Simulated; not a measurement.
Geometry relaxation of GdThN2 (part 1 of 2)

GdThN2 (R-3m, 4 atoms in the cell), computed with DFT LDA, scalar-relativistic, plane waves, PAW, spin-polarised.

The structure derives from a Materials Project entry. It belongs to a series of runs on one base structure; here: volume 15.637 Å³/atom. Figures and captions count atoms from 1; the log counts them from 0 in places.

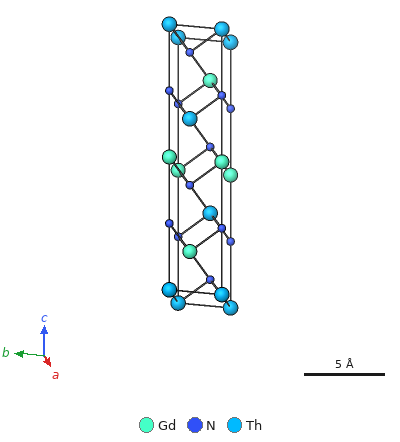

Figure 1. The structure as given in the input (ball-and-stick view of the cell 3 times as large as that of the calculation, set on its symmetry axes, seen at an oblique angle). Near neighbours in the crystal (not all of them lie inside the picture): Gd has 6 N at 2.50 Å; N has 3 Gd at 2.50 Å and 3 Th at 2.50 Å; Th has 6 N at 2.50 Å.

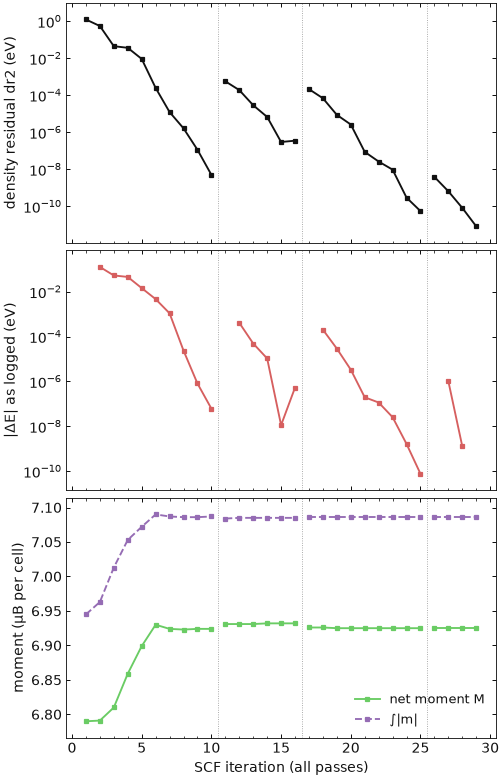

Figure 2. Convergence of the self-consistent field: density residual dr2, size of the energy change and magnetic moment against the SCF iteration. The dotted lines part the SCF passes of the relaxation: geometry steps, rejected trials and re-solves on a re-selected basis. The passes take 10, 6, 9 and 4 iterations. The net moment goes from 6.8 to 6.9 μB per cell.

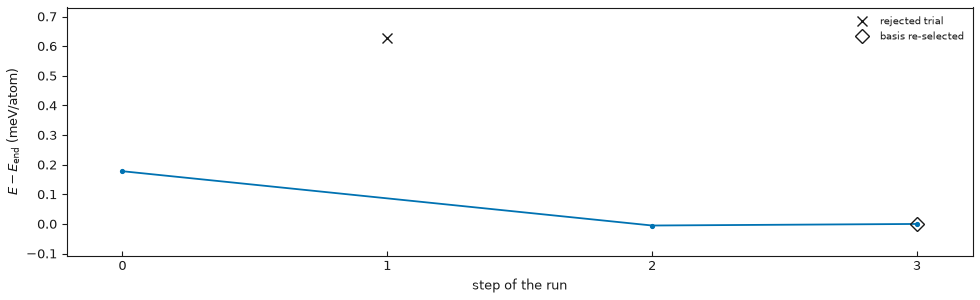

Figure 3. Progress of the relaxation, step by step (the first geometry is step 0 here and step 1 in the log). The largest moves relative to the cell, 0.007 Å, are those of N2 and N3. Th and Gd stay in place. Distances before and after: N2–Th4 2.502 → 2.506 Å. The space group stays R-3m (No. 166). After 2 geometry steps the energy has fallen by 0.2 meV per atom. The largest force component goes from 0.081 to 0.0024 eV/Å. The pressure goes from 0.22 to 0.07 GPa. The line search rejected the trial step at point 1 (counted from 0) and went back. A last SCF at the same geometry on a re-selected plane-wave basis shifts the energy by +0.0 meV per atom. (Atoms are counted from 1 in the order of the input.)

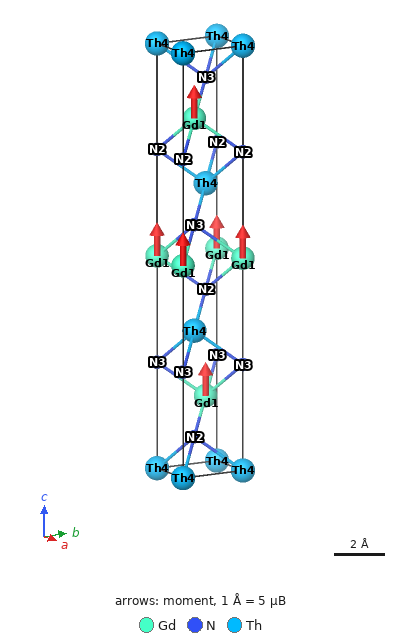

Figure 4. Magnetic moments of the sites as red arrows (ball-and-stick view of the cell 3 times as large as that of the calculation, set on its symmetry axes, seen slightly off an axis; atoms are numbered from 1 in the order of the input); small moments hardly show. The run is collinear, so the axis drawn is arbitrary. Site moments: Gd1 (6.82 μB). They are counted near the atoms and needn't add up to the moment of the cell.

The input that produced these results follows, with the program's output.

## Input file
```yaml
crystal:
  lattice:
    - [1.7720540268, 1.0230958694, 5.749948514]
    - [-1.7720540268, 1.0230958694, 5.749948514]
    - [0.0, -2.0461917388, 5.749948514]
  atoms:
    - { symbol: Gd, position: [0.5, 0.5, 0.5], spin: 7.51 }
    - { symbol: "N", position: [0.750101946, 0.750101946, 0.750101946] }
    - { symbol: "N", position: [0.249898054, 0.249898054, 0.249898054] }
    - { symbol: Th, position: [0.0, 0.0, 0.0] }
basis:
  ecutwfc: 420
  ecutrho_ratio: 4
kpoints:
  mp_grid: { grid: [6, 6, 6] }
hamiltonian:
  xc: lda
scf:
  occupations: { method: gaussian, width: 0.05 }
output:
  forces: true
  stress: true
  eigenvalues: true
  populations: true
magnetization:
  spin_polarized: true
relax:
  f_tol: 0.01
  max_steps: 40
  cell: { stress_tol: 0.1, fix: [volume] }
```

Run as:
```bash
dft run input.yaml --threads 4 --pin off --max-ram 4096MiB --backend cpu --events-out ev --progress --plain --runs-dir out
```

## What the program printed
```
basis.fft_grid_basis auto: the FFT boxes are laid along the combinations [[1, 0, -1], [0, 1, -1], [0, 0, 1]] of the cell's own vectors, 3.544, 3.544 and 6.103 Å long. The dense box has 24×24×45 points. Along the cell's own vectors, as sized, it would have 45×45×45, 3.52 times as many. Of the 12 symmetry operations that the crystal satisfies within crystal.symmetry.tolerance (time reversal apart; of a slab, those that keep its plane) the dense box along the cell's own vectors carries 12, and the one as laid loses 8 of those. basis.fft_grid_basis: typed keeps the cell's own vectors: state it where this run's energies or levels are differenced outside the engine with another run's, or held beside a run that keeps those vectors.
Gd: projections on atomic orbitals take those of the free atom [Kr 4d10] 4f7 5s2 5p6 5d1 6s2, of charge +0.00 (hamiltonian.pseudopotentials.projection_atoms); the dataset's partial waves leave at most 2.5e-4 of an orbital's norm unspanned inside its sphere
Th: projections on atomic orbitals take those of the free atom [Xe 4f14 5d10] 5f0 6s2 6p6 6d2 7s2, of charge +0.00 (hamiltonian.pseudopotentials.projection_atoms); the dataset's partial waves leave at most 9.8e-5 of an orbital's norm unspanned inside its sphere
Engine: dft, aarch64-unknown-linux-gnu
Pseudopotentials: kind: paw
Pseudopotential: Gd, paw, valence charge 18, recommended cutoff 420 eV (normal), Gd.paw
Pseudopotential: N, paw, valence charge 5, recommended cutoff 420 eV (normal), N.paw
Pseudopotential: Th, paw, valence charge 12, recommended cutoff 420 eV (normal), Th.paw
Functional definition: SPW92
  exchange = slater_x
  correlation = pw_c
Crystal: 4 atoms, lattice volume = 62.547 Å³
Basis set: ecut = 420 eV, 1219 PW (Γ), FFT grids on a1−a3, a2−a3, a3
Bands: 29, of which v1, the nominal top of the filled ones, is band 20 counted from 1 (19 counted from 0)
Symmetry: 12 space group operations
Space group: R-3m (ITA 166), of the structure as read, at distance tolerance 4.0e-5 Å
Magnetic group: BNS 166.97 (UNI 1327), of the structure as read, at distance tolerance 4.0e-5 Å
k-points: 32 of 216
Non-local potential: Gd, projectors of the file, l = 0: 3, l = 1: 2, l = 2: 2, l = 3: 3
Non-local potential: N, projectors of the file, l = 0: 2, l = 1: 2, l = 2: 1
Non-local potential: Th, projectors of the file, l = 0: 3, l = 1: 2, l = 2: 2, l = 3: 3
PAW form: soft (Blöchl's): semilocal exchange-correlation on the pseudo side does not see the compensation charge
PAW frozen core: Gd, regenerated for the run's functional, and the local potential with it (the file was generated under x = pbe(κ = 0.804, μ = 0.2195149727645171), c = pbe(β = 0.06672455060314922))
PAW frozen core: N, regenerated for the run's functional, and the local potential with it (the file was generated under x = pbe(κ = 0.804, μ = 0.2195149727645171), c = pbe(β = 0.06672455060314922))
PAW frozen core: Th, regenerated for the run's functional, and the local potential with it (the file was generated under x = pbe(κ = 0.804, μ = 0.2195149727645171), c = pbe(β = 0.06672455060314922))
PAW one-centre angular grid: Gd, 590 points (default); XC on 64 Gauss nodes
PAW one-centre angular grid: N, 110 points (default); XC on 64 Gauss nodes
PAW one-centre angular grid: Th, 590 points (default); XC on 64 Gauss nodes
Initial density: superposition of atomic densities (chi_scale 0.1, normalization cell, long waves kept (reshape's long-wave potential 0.01 eV rms))
Starting moments: Σ|m| = 7.51 μB on 1 of 4 sites
Initial wavefunctions: pseudopotential atomic-orbital guess
Functional: x = slater, c = lda
SCF iter   1: F=—  HF=-22753.906709 eV  |F-HF|=—  |Δ(HF+E_count)|=         —  Δρ=2.60e-2 (↑2.32e-2 ↓2.60e-2)  dr2=1.25e0  dr2_m=1.26e-1  M=6.790 μB ∫|m|=6.945 μB  β_m=0.30  ethr=3.10e-3  ⟨swp⟩=5.1  Hψ=6686  notcnv=0
Mixer restart at iter 1: flushing history
preconditioner: auto → Kerker (q_TF=auto, 2.532 Å⁻¹)  [metal: Δε(μ)=0.037 eV  Ē_g=11.568 eV  σ=0.050 eV  W_gap=0.37  n_scr=22 (ndim 8)  ℏωp=28.2 eV  f_vac=0.000  D(μ)=2.25/eV (n_scr^D=22)]
spin=Collinear: Kerker preconditioning applied to the charge; magnetization (m = ρ↑ − ρ↓) channel mixes plain (no charge-response kernel on spin).
SCF iter   2: F=—  HF=-22753.780120 eV  |F-HF|=—  |Δ(HF+E_count)|=   1.27e-1  Δρ=2.08e-2 (↑1.66e-2 ↓2.08e-2)  dr2=5.54e-1  dr2_m=7.33e-2  M=6.791 μB ∫|m|=6.963 μB  β_m=0.61  ethr=3.10e-3  ⟨swp⟩=1.7  Hψ=2669  notcnv=0  defer=107
SCF iter   3: F=—  HF=-22753.833102 eV  |F-HF|=—  |Δ(HF+E_count)|=   5.30e-2  Δρ=7.75e-3 (↑5.41e-3 ↓7.75e-3)  dr2=4.51e-2  dr2_m=1.54e-2  M=6.810 μB ∫|m|=7.013 μB  β_m=0.68  ethr=1.38e-3  ⟨swp⟩=2.9  Hψ=2923  notcnv=0  defer=151
SCF iter   4: F=—  HF=-22753.878729 eV  |F-HF|=—  |Δ(HF+E_count)|=   4.56e-2  Δρ=4.22e-3 (↑1.81e-3 ↓4.22e-3)  dr2=3.68e-2  dr2_m=1.52e-3  M=6.859 μB ∫|m|=7.053 μB  β_m=0.84  ethr=1.13e-4  ⟨swp⟩=2.5  Hψ=3965  notcnv=0  defer=148
SCF iter   5: F=—  HF=-22753.893185 eV  |F-HF|=—  |Δ(HF+E_count)|=   1.45e-2  Δρ=2.19e-3 (↑2.19e-3 ↓2.07e-3)  dr2=9.24e-3  dr2_m=1.08e-3  M=6.899 μB ∫|m|=7.072 μB  β_m=0.82  ethr=9.21e-5  ⟨swp⟩=2.7  Hψ=3841  notcnv=0  defer=148
SCF iter   6: F=—  HF=-22753.888510 eV  |F-HF|=—  |Δ(HF+E_count)|=   4.68e-3  Δρ=4.05e-4 (↑3.19e-4 ↓4.05e-4)  dr2=2.50e-4  dr2_m=2.03e-5  M=6.930 μB ∫|m|=7.090 μB  β_m=0.91  ethr=2.31e-5  ⟨swp⟩=2.3  Hψ=3301  notcnv=0  defer=150
SCF iter   7: F=—  HF=-22753.889600 eV  |F-HF|=—  |Δ(HF+E_count)|=   1.09e-3  Δρ=1.13e-4 (↑1.02e-4 ↓1.13e-4)  dr2=1.24e-5  dr2_m=2.08e-6  M=6.924 μB ∫|m|=7.087 μB  β_m=0.96  ethr=6.26e-7  ⟨swp⟩=2.0  Hψ=3134  notcnv=0  defer=150
SCF iter   8: F=—  HF=-22753.889624 eV  |F-HF|=—  |Δ(HF+E_count)|=   2.38e-5  Δρ=2.82e-5 (↑1.98e-5 ↓2.82e-5)  dr2=1.64e-6  dr2_m=1.80e-7  M=6.923 μB ∫|m|=7.086 μB  β_m=0.98  ethr=3.10e-8  ⟨swp⟩=2.0  Hψ=3138  notcnv=0  defer=150
SCF iter   9: F=—  HF=-22753.889625 eV  |F-HF|=—  |Δ(HF+E_count)|=   8.12e-7  Δρ=6.17e-6 (↑6.09e-6 ↓6.17e-6)  dr2=1.14e-7  dr2_m=1.21e-8  M=6.924 μB ∫|m|=7.086 μB  β_m=0.99  ethr=4.11e-9  ⟨swp⟩=2.0  Hψ=3019  notcnv=0  defer=150
SCF iter  10: F=-22753.889625 eV  HF=-22753.889625 eV  |F-HF|=4.84e-9  |Δ(HF+E_count)|=   6.15e-8  Δρ=2.26e-6 (↑2.26e-6 ↓1.80e-6)  dr2=5.02e-9  dr2_m=9.11e-10  M=6.924 μB ∫|m|=7.087 μB  ethr=2.50e-10  ⟨swp⟩=9.6  Hψ=8823  notcnv=0
SCF 1 converged in 10 iterations: F = -22753.889625 eV  dr2 = 5.02e-9
  greatest PAW one-centre occupation: 0.998 electrons in one spin orbital (limit 2), on the Gd atom at site 0 (counted from 0), in its partial waves of l = 0
relax step   1: F+E_penalty+E_count = -22753.88962458 eV  Δ(F+E_penalty+E_count) = +0.000e0 eV  max|allowed force component| = 8.117e-2 eV/Å  Δτ_max = 0.0000 Å  P = +0.222 GPa  Ω = 62.547 Å³  fix = [volume]  reactions: volume +0.222 GPa  (10 SCF iters, dr2 threshold 1.00e-7 eV, accepted)
Basis set: ecut = 420 eV, 1207 PW (Γ), FFT grids on a1−a3, a2−a3, a3
Initial density: handed on by an earlier stage of this run
Starting moments: Σ|m| = 7.51 μB on 1 of 4 sites; this step starts from the density that it was given
Initial wavefunctions: those handed on with the density
iter 1 solved again at ethr=1.39e-6 eV; its pass at ethr=3.10e-3 eV (dr2=5.58e-4 eV) is discarded
SCF iter   1: F=—  HF=-22753.887370 eV  |F-HF|=—  |Δ(HF+E_count)|=         —  Δρ=1.36e-3 (↑1.13e-3 ↓1.36e-3)  dr2=5.70e-4  dr2_m=7.71e-4  M=6.931 μB ∫|m|=7.084 μB  β_m=0.65  ethr=1.39e-6  ⟨swp⟩=2.5  Hψ=12232  notcnv=0
preconditioner: auto → Kerker (q_TF=auto, 2.532 Å⁻¹)  [metal: Δε(μ)=0.031 eV  Ē_g=11.475 eV  σ=0.050 eV  W_gap=0.34  n_scr=22 (ndim 8)  ℏωp=28.2 eV  f_vac=0.000  D(μ)=2.28/eV (n_scr^D=22)]
spin=Collinear: Kerker preconditioning applied to the charge; magnetization (m = ρ↑ − ρ↓) channel mixes plain (no charge-response kernel on spin).
SCF iter   2: F=—  HF=-22753.887782 eV  |F-HF|=—  |Δ(HF+E_count)|=   4.12e-4  Δρ=5.50e-4 (↑4.49e-4 ↓5.50e-4)  dr2=1.91e-4  dr2_m=1.16e-4  M=6.931 μB ∫|m|=7.085 μB  β_m=0.65  ethr=1.39e-6  ⟨swp⟩=2.1  Hψ=3098  notcnv=0
SCF iter   3: F=—  HF=-22753.887831 eV  |F-HF|=—  |Δ(HF+E_count)|=   4.91e-5  Δρ=9.98e-5 (↑9.98e-5 ↓8.99e-5)  dr2=2.90e-5  dr2_m=4.20e-7  M=6.931 μB ∫|m|=7.085 μB  β_m=0.57  ethr=4.78e-7  ⟨swp⟩=2.0  Hψ=3031  notcnv=0
SCF iter   4: F=—  HF=-22753.887821 eV  |F-HF|=—  |Δ(HF+E_count)|=   1.06e-5  Δρ=4.14e-5 (↑4.14e-5 ↓4.03e-5)  dr2=6.76e-6  dr2_m=3.49e-7  M=6.932 μB ∫|m|=7.085 μB  β_m=0.76  ethr=7.26e-8  ⟨swp⟩=2.0  Hψ=2935  notcnv=0
SCF iter   5: F=—  HF=-22753.887821 eV  |F-HF|=—  |Δ(HF+E_count)|=   1.13e-8  Δρ=1.18e-5 (↑1.18e-5 ↓1.15e-5)  dr2=2.99e-7  dr2_m=1.01e-8  M=6.932 μB ∫|m|=7.085 μB  β_m=0.72  ethr=1.69e-8  ⟨swp⟩=2.0  Hψ=2470  notcnv=0
SCF iter   6: F=-22753.887821 eV  HF=-22753.887821 eV  |F-HF|=2.85e-7  |Δ(HF+E_count)|=   5.32e-7  Δρ=1.70e-5 (↑6.19e-6 ↓1.70e-5)  dr2=3.52e-7  dr2_m=4.12e-8  M=6.932 μB ∫|m|=7.085 μB  ethr=7.47e-10  ⟨swp⟩=4.9  Hψ=8622  notcnv=0
SCF 2 converged in 6 iterations: F = -22753.887821 eV  dr2 = 3.52e-7
relax step   2: F+E_penalty+E_count = -22753.88782098 eV  Δ(F+E_penalty+E_count) = +1.804e-3 eV  max|allowed force component| = 1.172e-1 eV/Å  Δτ_max = 0.0157 Å  P = -0.122 GPa  Ω = 62.547 Å³  energy of the carried Pulay correction = +9.882e-17 eV  fix = [volume]  (6 SCF iters, dr2 threshold 4.00e-7 eV, rejected (line search))
iter 1 solved again at ethr=5.60e-7 eV; its pass at ethr=3.10e-3 eV (dr2=2.24e-4 eV) is discarded
```

Run time: the LDA fixed-volume relaxation behind this (4 atoms in its input) took 18 s (wall time) on 4 threads of Arm Neoverse N1. The host was shared, so the time is rough. The program was a development build.
